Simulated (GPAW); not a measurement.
# BeTe: ε₂ on two meshes of k-points

BeTe in the cubic space group F4̄3m; a = 5.540 Å. Two runs with PBE in GPAW differ in the mesh of k-points alone. The plot shows ε₂, with Lorentzian lines of 0.20 eV full width.

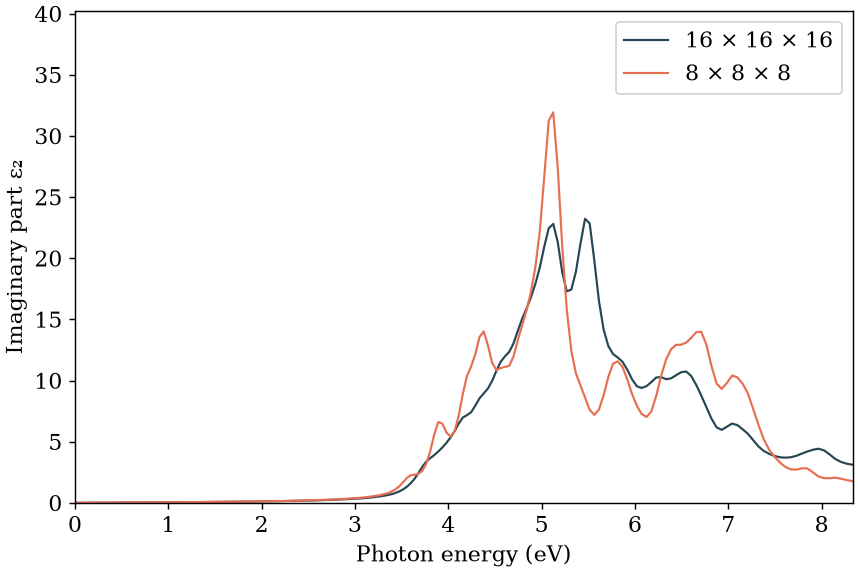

The two curves differ by up to 48 % of the tallest peak. What differs between the meshes belongs to the sampling, not to the crystal: with few points each transition shows as a line of its own. The finer curve still shows ripples too, so it isn't settled either. The dielectric constant ε∞ is less sensitive: 7.15 on the coarse mesh and 7.02 on the fine one.

Unless a measurement is named, the values are calculated.

Measured cost of this study's runs, whether or not they are used above (GPAW, PBE, BeTe, 2 atoms, cutoff 400 eV), all on 1 thread of Arm Neoverse V2, shared host:

| run | k-mesh | local-field cutoff | wall time |
| --- | --- | --- | --- |
| SCF | 7×7×7 | – | 2.9 s |
| states at fixed density | 16×16×16 | – | 56 s |
| dielectric function | 16×16×16 | 50 eV | 6.2 s |
| states at fixed density | 8×8×8 | – | 12 s |
| dielectric function | 8×8×8 | 50 eV | 2.2 s |

Each time is that of one step. Some steps read the files of earlier runs, which need not all be listed here.
